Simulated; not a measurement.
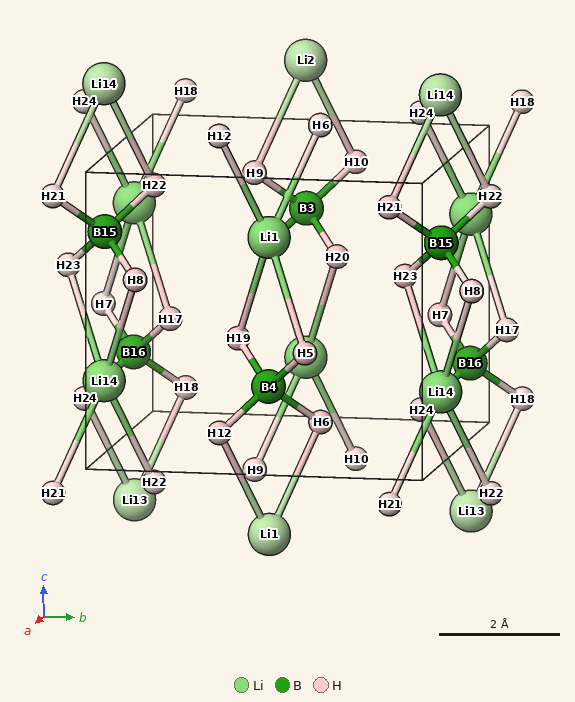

**Figure 1.** The starting structure (ball-and-stick view of the cell of the calculation, seen slightly off an axis; neighbours outside the cell are drawn fainter; atoms are numbered from 1 in the order of the input).

Molecular dynamics, with input and output: LiBH4 (part 1 of 4)

- system: LiBH4 (24 atoms in the cell)
- method: DFT r2SCAN, scalar-relativistic, plane waves, PAW, no spin polarisation

The structure derives from a Materials Project entry. It belongs to a series of runs on one base structure; here: dynamics from the start. Figures and captions count atoms from 1; the log counts them from 0 in places.

## Input
```yaml
crystal:
  lattice:
    - [-4.072647, -4.080363, 0.0]
    - [4.073175, -4.080363, 0.0]
    - [-0.010607, -0.019123, 5.066643]
  atoms:
    - { symbol: Li, position: [0.746359, 0.494573, 0.749589] }
    - { symbol: Li, position: [0.253641, 0.505427, 0.250411] }
    - { symbol: B, position: [0.2490345, 0.5067195, 0.751489] }
    - { symbol: B, position: [0.7509655, 0.4932805, 0.248511] }
    - { symbol: H, position: [0.8676195, 0.6249805, 0.388262] }
    - { symbol: H, position: [0.6277305, 0.6232875, 0.109633] }
    - { symbol: H, position: [0.1213645, 0.8773765, 0.381695] }
    - { symbol: H, position: [0.8786355, 0.1226235, 0.618305] }
    - { symbol: H, position: [0.3722695, 0.3767125, 0.890367] }
    - { symbol: H, position: [0.122274, 0.627758, 0.887766] }
    - { symbol: H, position: [0.1323805, 0.3750195, 0.611738] }
    - { symbol: H, position: [0.877726, 0.372242, 0.112234] }
    - { symbol: Li, position: [0.246359, 0.994573, 0.749589] }
    - { symbol: Li, position: [0.753641, 0.005427, 0.250411] }
    - { symbol: B, position: [0.7490345, 0.0067195, 0.751489] }
    - { symbol: B, position: [0.2509655, 0.9932805, 0.248511] }
    - { symbol: H, position: [0.3676195, 0.1249805, 0.388262] }
    - { symbol: H, position: [0.1277305, 0.1232875, 0.109633] }
    - { symbol: H, position: [0.6213645, 0.3773765, 0.381695] }
    - { symbol: H, position: [0.3786355, 0.6226235, 0.618305] }
    - { symbol: H, position: [0.8722695, 0.8767125, 0.890367] }
    - { symbol: H, position: [0.622274, 0.127758, 0.887766] }
    - { symbol: H, position: [0.6323805, 0.8750195, 0.611738] }
    - { symbol: H, position: [0.377726, 0.872242, 0.112234] }
basis:
  ecutwfc: 500.0
kpoints:
  mp_grid: { grid: [2, 2, 2] }
hamiltonian:
  xc: r2scan
scf:
  occupations: { method: fermi_dirac, width: 0.05 }
  lower_state_search: "off"
md:
  timestep: 0.75
  n_steps: 50
  ensemble: npt_langevin
  temperature: 1500.0
  initial_velocities: maxwell_boltzmann
  seed: 315953
  friction: 0.02
  pressure: 0.0
  fix_cell: [shape]
```

Machine: 1 thread of Arm Neoverse V2, 24 GiB of memory available, shared host.

Launched with:
```bash
dft run input.yaml --threads 1 --pin off --max-ram 3072MiB --backend cpu --events-out ev --progress --plain --runs-dir out
```

## Output
```
Warning: md: disabling space-group detection — thermal motion breaks the input geometry's symmetry, so no spatial operation reduces the k-mesh or symmetrises the density; time reversal is kept, so that k and −k are solved as one point where they differ and the mesh holds both, and exact exchange and, on two spinor components, a DFT+U term hold to it where the run has them: on two components no moment then forms, and a state that bears one, which a typed moment (crystal.atoms[].spin; refused beside efield: under a hybrid functional) reaches, can lie lower, under hf by electronvolts; crystal.symmetry.detect: false (a key that needs symmetry detection or time reversal refuses this as the deck is read) with time_reversal: false beside it drops time reversal too
Engine: dft, aarch64-unknown-linux-gnu
Pseudopotentials: kind: paw
Pseudopotential: Li, paw, valence charge 3, recommended cutoff 500 eV (meta_gga), Li.paw
Pseudopotential: B, paw, valence charge 3, recommended cutoff 500 eV (meta_gga), B.paw
Pseudopotential: H, paw, valence charge 1, recommended cutoff 500 eV (meta_gga), H.paw
Functional definition: r2SCAN
  parameter k0 = 0.174
  parameter k1 = 0.065
  parameter a1 = 4.9479
  exchange = r2scan_x(k0 = k0, k1 = k1, a1 = a1)
  correlation = r2scan_c
Crystal: 24 atoms, lattice volume = 168.405 Å³
Basis set: ecut = 500 eV (smoothed over ±3.0 %; plane waves to 520.2 eV, density to 2080.8 eV), 4555 PW (Γ), exchange–correlation on 180×180×160 points (64 copies of the dense FFT grid, shifted against one another)
Bands: 44, of which v1, the nominal top of the filled ones, is band 20 counted from 1 (19 counted from 0)
Symmetry: 1 space group operations
k-points: 8
Non-local potential: Li, projectors of the file, l = 0: 3, l = 1: 2, l = 2: 1
Non-local potential: B, projectors of the file, l = 0: 2, l = 1: 2, l = 2: 1
Non-local potential: H, projectors of the file, l = 0: 2, l = 1: 1
PAW form: soft (Blöchl's): semilocal exchange-correlation on the pseudo side does not see the compensation charge
PAW frozen core: B, regenerated for the run's functional (the file was generated under x = pbe(κ = 0.804, μ = 0.2195149727645171), c = pbe(β = 0.06672455060314922))
PAW one-centre angular grid: Li, 302 points (default); XC on 327 of its mesh's 2665 points in the sphere
PAW one-centre angular grid: B, 302 points (default); XC on 160 Gauss nodes
PAW one-centre angular grid: H, 302 points (default); XC on 160 Gauss nodes
Initial density: superposition of atomic densities (neutral atoms: chi_scale 0, normalization atom), corrected by the library's trained network
Initial wavefunctions: pseudopotential atomic-orbital guess
Functional: x = r2scan, c = r2scan; τ floored in thin density (d = 2e-4 eV/Å³)
SCF iter   1: F=-1709.819287 eV  HF=-1710.074582 eV  |F-HF|=2.55e-1  |Δ(HF+E_count)|=         —  Δρ=3.99e-3  dr2=1.70e-2  dr2_τ=6.88e-1  ethr=1.77e-3  ⟨swp⟩=6.5  Hψ=1789  notcnv=0  defer=30
preconditioner: auto → Resta (q_TF=auto, 2.147 Å⁻¹)  ε∞=2.4  [insulator: Δε(μ)=5.861 eV  Ē_g=13.874 eV  σ=0.050 eV  W_gap=1.00  n_scr=26 (ndim 8)  ℏωp=16.2 eV  f_vac=0.000  D(μ)=0.00/eV (n_scr^D=0)  ε∞_Penn≈2.4]
SCF iter   2: F=-1709.835539 eV  HF=-1709.836403 eV  |F-HF|=8.65e-4  |Δ(HF+E_count)|=   2.38e-1  Δρ=2.74e-3  dr2=8.35e-3  dr2_τ=1.60e-4  ethr=4.26e-5  ⟨swp⟩=2.0  Hψ=627  notcnv=0  defer=141
SCF iter   3: F=-1709.836060 eV  HF=-1709.837272 eV  |F-HF|=1.21e-3  |Δ(HF+E_count)|=   8.69e-4  Δρ=1.17e-3  dr2=2.29e-3  dr2_τ=1.29e-4  ethr=2.09e-5  ⟨swp⟩=2.0  Hψ=422  notcnv=0  defer=21
automatic band count: iteration 3 solves 29 bands in place of 44: the levels show a gap, and the empty bands left out lie too high to hold charge; the band table lists the bands solved (type scf.n_extra_bands for more)
SCF iter   4: F=-1709.836756 eV  HF=-1709.836794 eV  |F-HF|=3.82e-5  |Δ(HF+E_count)|=   4.78e-4  Δρ=2.56e-4  dr2=1.01e-4  dr2_τ=2.33e-6  ethr=5.73e-6  ⟨swp⟩=2.0  Hψ=352  notcnv=0  defer=21
SCF iter   5: F=-1709.836793 eV  HF=-1709.836792 eV  |F-HF|=4.30e-7  |Δ(HF+E_count)|=   2.21e-6  Δρ=4.74e-5  dr2=2.20e-6  dr2_τ=1.03e-7  ethr=2.54e-7  ⟨swp⟩=2.0  Hψ=371  notcnv=0  defer=21
SCF iter   6: F=-1709.836770 eV  HF=-1709.836770 eV  |F-HF|=5.91e-8  |Δ(HF+E_count)|=   2.18e-5  Δρ=9.24e-6  dr2=1.50e-7  dr2_τ=2.54e-9  ethr=5.50e-9  ⟨swp⟩=2.6  Hψ=365  notcnv=0  defer=21
SCF iter   7: F=-1709.836770 eV  HF=-1709.836770 eV  |F-HF|=4.76e-10  |Δ(HF+E_count)|=   1.41e-8  Δρ=1.51e-6  dr2=3.64e-9  dr2_τ=7.63e-11  ethr=6.00e-11  ⟨swp⟩=4.8  Hψ=740  notcnv=0
SCF 1 converged in 7 iterations: F = -1709.836770 eV  dr2 = 3.64e-9
  greatest PAW one-centre occupation: 0.999 electrons in one spin orbital (limit 2), on the Li atom at site 12 (counted from 0), in its partial waves of l = 0
md step     0: t =     0.00 fs  T =  1437.5 K  F+E_penalty+E_count = -1709.83677031 eV  E_kin = 4.459470 eV  conserved = -1706.03993488 eV  P_inst = 2.5559 GPa  V = 168.4046 Å³  selection 1  (7 SCF iters)
Crystal: 24 atoms, lattice volume = 168.393 Å³
Initial density: handed on by an earlier stage of this run
Initial wavefunctions: those handed on with the density
iter 1 solved again at ethr=2.04e-4 eV; its pass at ethr=3.10e-3 eV (dr2=8.14e-2 eV) is discarded
SCF iter   1: F=-1709.675846 eV  HF=-1709.701428 eV  |F-HF|=2.56e-2  |Δ(HF+E_count)|=         —  Δρ=9.33e-3  dr2=8.67e-2  dr2_τ=8.54e-3  ethr=2.04e-4  ⟨swp⟩=2.4  Hψ=1265  notcnv=0
automatic band count: iteration 1 solves 26 bands in place of 44: the levels show a gap, and the empty bands left out lie too high to hold charge; the band table lists the bands solved (type scf.n_extra_bands for more)
preconditioner: auto → Resta (q_TF=auto, 2.147 Å⁻¹)  ε∞=3.1  [insulator: Δε(μ)=6.049 eV  Ē_g=11.075 eV  σ=0.050 eV  W_gap=1.00  n_scr=26 (ndim 8)  ℏωp=16.2 eV  f_vac=0.000  D(μ)=0.00/eV (n_scr^D=0)  ε∞_Penn≈3.1]
SCF iter   2: F=-1709.685715 eV  HF=-1709.689674 eV  |F-HF|=3.96e-3  |Δ(HF+E_count)|=   1.18e-2  Δρ=4.89e-3  dr2=2.22e-2  dr2_τ=6.06e-4  ethr=2.04e-4  ⟨swp⟩=3.0  Hψ=416  notcnv=0
SCF iter   3: F=-1709.687487 eV  HF=-1709.687471 eV  |F-HF|=1.65e-5  |Δ(HF+E_count)|=   2.20e-3  Δρ=3.40e-4  dr2=1.81e-4  dr2_τ=2.26e-5  ethr=5.54e-5  ⟨swp⟩=2.2  Hψ=370  notcnv=0
SCF iter   4: F=-1709.687505 eV  HF=-1709.687501 eV  |F-HF|=4.57e-6  |Δ(HF+E_count)|=   2.99e-5  Δρ=7.43e-5  dr2=1.18e-5  dr2_τ=3.89e-7  ethr=4.52e-7  ⟨swp⟩=2.8  Hψ=351  notcnv=0
SCF iter   5: F=-1709.687483 eV  HF=-1709.687483 eV  |F-HF|=2.69e-7  |Δ(HF+E_count)|=   1.79e-5  Δρ=1.64e-5  dr2=3.47e-7  dr2_τ=1.76e-8  ethr=2.95e-8  ⟨swp⟩=2.0  Hψ=335  notcnv=0
SCF iter   6: F=-1709.687483 eV  HF=-1709.687483 eV  |F-HF|=4.04e-9  |Δ(HF+E_count)|=   3.15e-7  Δρ=1.90e-6  dr2=6.36e-9  dr2_τ=5.27e-10  ethr=6.00e-11  ⟨swp⟩=5.0  Hψ=728  notcnv=0
SCF 2 converged in 6 iterations: F = -1709.687483 eV  dr2 = 6.36e-9
md step     1: t =     0.75 fs  T =  1412.5 K  F+E_penalty+E_count = -1709.68748321 eV  E_kin = 4.382010 eV  conserved = -1706.03887320 eV  P_inst = 3.5152 GPa  V = 168.3930 Å³  selection 1  (6 SCF iters)
[... from here on the SCF iterations and repeated set-up lines of each step are left out, up to the last step ...]
md step     2: t =     1.50 fs  T =  1245.0 K  F+E_penalty+E_count = -1709.26916841 eV  E_kin = 3.862227 eV  conserved = -1706.02879149 eV  P_inst = 4.4343 GPa  V = 168.3794 Å³  selection 1  (6 SCF iters)
md step     3: t =     2.25 fs  T =  1064.8 K  F+E_penalty+E_count = -1708.73476305 eV  E_kin = 3.303175 eV  conserved = -1706.01443790 eV  P_inst = 5.1537 GPa  V = 168.3761 Å³  selection 1  (6 SCF iters)
md step     4: t =     3.00 fs  T =   812.9 K  F+E_penalty+E_count = -1708.31647149 eV  E_kin = 2.521905 eV  conserved = -1706.00262927 eV  P_inst = 5.2761 GPa  V = 168.3520 Å³  selection 1  (6 SCF iters)
md step     5: t =     3.75 fs  T =   843.6 K  F+E_penalty+E_count = -1708.19055598 eV  E_kin = 2.617060 eV  conserved = -1706.00697447 eV  P_inst = 5.2819 GPa  V = 168.3061 Å³  selection 1  (5 SCF iters)
md step     6: t =     4.50 fs  T =   902.0 K  F+E_penalty+E_count = -1708.30614532 eV  E_kin = 2.798165 eV  conserved = -1706.02388697 eV  P_inst = 4.8746 GPa  V = 168.2660 Å³  selection 1  (5 SCF iters)
md step     7: t =     5.25 fs  T =   953.5 K  F+E_penalty+E_count = -1708.41446629 eV  E_kin = 2.958035 eV  conserved = -1706.02934704 eV  P_inst = 4.3784 GPa  V = 168.2215 Å³  selection 1  (6 SCF iters)
md step     8: t =     6.00 fs  T =   953.0 K  F+E_penalty+E_count = -1708.37227511 eV  E_kin = 2.956290 eV  conserved = -1706.03036924 eV  P_inst = 3.7736 GPa  V = 168.1684 Å³  selection 1  (5 SCF iters)
md step     9: t =     6.75 fs  T =   841.9 K  F+E_penalty+E_count = -1708.19749372 eV  E_kin = 2.611780 eV  conserved = -1706.02472611 eV  P_inst = 3.1536 GPa  V = 168.1216 Å³  selection 1  (6 SCF iters)
md step    10: t =     7.50 fs  T =   812.0 K  F+E_penalty+E_count = -1707.98007741 eV  E_kin = 2.518904 eV  conserved = -1706.01919613 eV  P_inst = 3.0307 GPa  V = 168.0872 Å³  selection 1  (7 SCF iters)
md step    11: t =     8.25 fs  T =   774.7 K  F+E_penalty+E_count = -1707.81176686 eV  E_kin = 2.403351 eV  conserved = -1706.01623671 eV  P_inst = 3.0992 GPa  V = 168.0683 Å³  selection 1  (5 SCF iters)
md step    12: t =     9.00 fs  T =   704.5 K  F+E_penalty+E_count = -1707.70496942 eV  E_kin = 2.185627 eV  conserved = -1706.01443942 eV  P_inst = 3.2014 GPa  V = 168.0670 Å³  selection 1  (6 SCF iters)
md step    13: t =     9.75 fs  T =   747.8 K  F+E_penalty+E_count = -1707.67461722 eV  E_kin = 2.319962 eV  conserved = -1706.01600820 eV  P_inst = 3.5631 GPa  V = 168.1039 Å³  selection 1  (5 SCF iters)
md step    14: t =    10.50 fs  T =   716.7 K  F+E_penalty+E_count = -1707.73957677 eV  E_kin = 2.223460 eV  conserved = -1706.01261073 eV  P_inst = 3.6815 GPa  V = 168.1664 Å³  selection 1  (5 SCF iters)
md step    15: t =    11.25 fs  T =   840.3 K  F+E_penalty+E_count = -1707.91756643 eV  E_kin = 2.606953 eV  conserved = -1706.01350604 eV  P_inst = 3.9356 GPa  V = 168.2349 Å³  selection 1  (6 SCF iters)
md step    16: t =    12.00 fs  T =   845.6 K  F+E_penalty+E_count = -1708.16614150 eV  E_kin = 2.623235 eV  conserved = -1706.01555347 eV  P_inst = 3.9139 GPa  V = 168.3241 Å³  selection 1  (5 SCF iters)
md step    17: t =    12.75 fs  T =  1026.7 K  F+E_penalty+E_count = -1708.41629825 eV  E_kin = 3.185009 eV  conserved = -1706.02513924 eV  P_inst = 4.3294 GPa  V = 168.4276 Å³  selection 1  (6 SCF iters)
md step    18: t =    13.50 fs  T =  1079.3 K  F+E_penalty+E_count = -1708.57290781 eV  E_kin = 3.348333 eV  conserved = -1706.03130386 eV  P_inst = 4.6479 GPa  V = 168.5518 Å³  selection 1  (5 SCF iters)
md step    19: t =    14.25 fs  T =  1073.1 K  F+E_penalty+E_count = -1708.56599366 eV  E_kin = 3.329029 eV  conserved = -1706.03547793 eV  P_inst = 5.1609 GPa  V = 168.6946 Å³  selection 1  (6 SCF iters)
md step    20: t =    15.00 fs  T =   975.9 K  F+E_penalty+E_count = -1708.37829718 eV  E_kin = 3.027525 eV  conserved = -1706.02762727 eV  P_inst = 5.7571 GPa  V = 168.8325 Å³  selection 1  (6 SCF iters)
md step    21: t =    15.75 fs  T =   910.7 K  F+E_penalty+E_count = -1708.08784047 eV  E_kin = 2.825080 eV  conserved = -1706.01934401 eV  P_inst = 6.3573 GPa  V = 168.9754 Å³  selection 1  (5 SCF iters)
md step    22: t =    16.50 fs  T =   815.1 K  F+E_penalty+E_count = -1707.84503539 eV  E_kin = 2.528523 eV  conserved = -1706.01224724 eV  P_inst = 6.5589 GPa  V = 169.1669 Å³  selection 1  (5 SCF iters)
md step    23: t =    17.25 fs  T =   819.6 K  F+E_penalty+E_count = -1707.79625260 eV  E_kin = 2.542637 eV  conserved = -1706.01401645 eV  P_inst = 6.3527 GPa  V = 169.4146 Å³  selection 1  (5 SCF iters)
md step    24: t =    18.00 fs  T =   823.6 K  F+E_penalty+E_count = -1707.89516949 eV  E_kin = 2.555058 eV  conserved = -1706.02101512 eV  P_inst = 5.7610 GPa  V = 169.6709 Å³  selection 1  (6 SCF iters)
md step    25: t =    18.75 fs  T =   860.3 K  F+E_penalty+E_count = -1707.99578974 eV  E_kin = 2.668858 eV  conserved = -1706.02937020 eV  P_inst = 5.0634 GPa  V = 169.9301 Å³  selection 1  (5 SCF iters)
md step    26: t =    19.50 fs  T =   839.5 K  F+E_penalty+E_count = -1708.01014114 eV  E_kin = 2.604266 eV  conserved = -1706.02850333 eV  P_inst = 4.3662 GPa  V = 170.2141 Å³  selection 1  (5 SCF iters)
md step    27: t =    20.25 fs  T =   765.9 K  F+E_penalty+E_count = -1707.91366428 eV  E_kin = 2.375860 eV  conserved = -1706.02595252 eV  P_inst = 3.9635 GPa  V = 170.5288 Å³  selection 1  (5 SCF iters)
md step    28: t =    21.00 fs  T =   743.7 K  F+E_penalty+E_count = -1707.71181405 eV  E_kin = 2.307117 eV  conserved = -1706.02467954 eV  P_inst = 3.9285 GPa  V = 170.8713 Å³  selection 1  (5 SCF iters)
md step    29: t =    21.75 fs  T =   635.0 K  F+E_penalty+E_count = -1707.47239052 eV  E_kin = 1.969929 eV  conserved = -1706.02258407 eV  P_inst = 3.8928 GPa  V = 171.2171 Å³  selection 1  (5 SCF iters)
md step    30: t =    22.50 fs  T =   625.6 K  F+E_penalty+E_count = -1707.25037309 eV  E_kin = 1.940743 eV  conserved = -1706.02416495 eV  P_inst = 4.2257 GPa  V = 171.5664 Å³  selection 1  (6 SCF iters)
md step    31: t =    23.25 fs  T =   575.1 K  F+E_penalty+E_count = -1707.06301185 eV  E_kin = 1.783976 eV  conserved = -1706.01866503 eV  P_inst = 4.5230 GPa  V = 171.9281 Å³  selection 1  (5 SCF iters)
md step    32: t =    24.00 fs  T =   626.9 K  F+E_penalty+E_count = -1706.99294484 eV  E_kin = 1.944774 eV  conserved = -1706.01666703 eV  P_inst = 4.9014 GPa  V = 172.2869 Å³  selection 1  (5 SCF iters)
md step    33: t =    24.75 fs  T =   689.1 K  F+E_penalty+E_count = -1707.10431603 eV  E_kin = 2.137682 eV  conserved = -1706.01792571 eV  P_inst = 5.0409 GPa  V = 172.6385 Å³  selection 1  (5 SCF iters)
md step    34: t =    25.50 fs  T =   741.5 K  F+E_penalty+E_count = -1707.35211854 eV  E_kin = 2.300401 eV  conserved = -1706.02468399 eV  P_inst = 4.8436 GPa  V = 172.9910 Å³  selection 1  (6 SCF iters)
md step    35: t =    26.25 fs  T =   743.2 K  F+E_penalty+E_count = -1707.59255698 eV  E_kin = 2.305529 eV  conserved = -1706.02868502 eV  P_inst = 4.5326 GPa  V = 173.3256 Å³  selection 1  (5 SCF iters)
md step    36: t =    27.00 fs  T =   762.8 K  F+E_penalty+E_count = -1707.75444878 eV  E_kin = 2.366289 eV  conserved = -1706.03233719 eV  P_inst = 4.4646 GPa  V = 173.6549 Å³  selection 1  (6 SCF iters)
md step    37: t =    27.75 fs  T =   768.0 K  F+E_penalty+E_count = -1707.80182365 eV  E_kin = 2.382499 eV  conserved = -1706.02984588 eV  P_inst = 4.6213 GPa  V = 174.0048 Å³  selection 1  (5 SCF iters)
md step    38: t =    28.50 fs  T =   788.2 K  F+E_penalty+E_count = -1707.74850519 eV  E_kin = 2.445241 eV  conserved = -1706.03063753 eV  P_inst = 5.0864 GPa  V = 174.3552 Å³  selection 1  (6 SCF iters)
md step    39: t =    29.25 fs  T =   792.0 K  F+E_penalty+E_count = -1707.64474895 eV  E_kin = 2.456977 eV  conserved = -1706.02758816 eV  P_inst = 5.6523 GPa  V = 174.6989 Å³  selection 1  (5 SCF iters)
md step    40: t =    30.00 fs  T =   771.8 K  F+E_penalty+E_count = -1707.58432011 eV  E_kin = 2.394172 eV  conserved = -1706.01994829 eV  P_inst = 5.9776 GPa  V = 175.0337 Å³  selection 1  (6 SCF iters)
md step    41: t =    30.75 fs  T =   804.3 K  F+E_penalty+E_count = -1707.61447186 eV  E_kin = 2.495259 eV  conserved = -1706.02084744 eV  P_inst = 6.0836 GPa  V = 175.3803 Å³  selection 1  (5 SCF iters)
md step    42: t =    31.50 fs  T =   787.8 K  F+E_penalty+E_count = -1707.72837195 eV  E_kin = 2.443932 eV  conserved = -1706.02050490 eV  P_inst = 5.7113 GPa  V = 175.7375 Å³  selection 1  (6 SCF iters)
md step    43: t =    32.25 fs  T =   891.5 K  F+E_penalty+E_count = -1707.91835241 eV  E_kin = 2.765569 eV  conserved = -1706.02366302 eV  P_inst = 5.2232 GPa  V = 176.0880 Å³  selection 1  (6 SCF iters)
md step    44: t =    33.00 fs  T =   911.6 K  F+E_penalty+E_count = -1708.10793132 eV  E_kin = 2.827929 eV  conserved = -1706.02981964 eV  P_inst = 4.3280 GPa  V = 176.4434 Å³  selection 1  (6 SCF iters)
md step    45: t =    33.75 fs  T =  1019.1 K  F+E_penalty+E_count = -1708.20344812 eV  E_kin = 3.161372 eV  conserved = -1706.03461609 eV  P_inst = 3.5819 GPa  V = 176.8184 Å³  selection 1  (6 SCF iters)
md step    46: t =    34.50 fs  T =  1128.4 K  F+E_penalty+E_count = -1708.13013423 eV  E_kin = 3.500499 eV  conserved = -1706.03499119 eV  P_inst = 3.0923 GPa  V = 177.2250 Å³  selection 1  (5 SCF iters)
md step    47: t =    35.25 fs  T =  1124.1 K  F+E_penalty+E_count = -1707.89711520 eV  E_kin = 3.487383 eV  conserved = -1706.02816417 eV  P_inst = 2.7298 GPa  V = 177.6471 Å³  selection 1  (6 SCF iters)
md step    48: t =    36.00 fs  T =   977.4 K  F+E_penalty+E_count = -1707.58991882 eV  E_kin = 3.032268 eV  conserved = -1706.02091706 eV  P_inst = 2.3927 GPa  V = 178.0782 Å³  selection 1  (6 SCF iters)
Crystal: 24 atoms, lattice volume = 178.510 Å³
Basis set: ecut = 500 eV (smoothed over ±3.0 %; plane waves to 520.2 eV, density to 2080.8 eV), 4809 PW (Γ), exchange–correlation on 180×180×160 points (64 copies of the dense FFT grid, shifted against one another)
preconditioner: auto → Resta (q_TF=auto, 2.126 Å⁻¹)  ε∞=2.3  [insulator: Δε(μ)=6.122 eV  Ē_g=13.658 eV  σ=0.050 eV  W_gap=1.00  n_scr=26 (ndim 8)  ℏωp=15.7 eV  f_vac=0.000  D(μ)=0.00/eV (n_scr^D=0)  ε∞_Penn≈2.3]
automatic band count: iteration 3 solves 29 bands in place of 44: the levels show a gap, and the empty bands left out lie too high to hold charge; the band table lists the bands solved (type scf.n_extra_bands for more)
md step    49: t =    36.75 fs  T =   931.1 K  F+E_penalt
```

The r2SCAN dynamics run behind this (24 atoms in its input) took 12 min (wall time) on one thread of Arm Neoverse V2. The machine was shared, so the time is rough. The program was a development build.
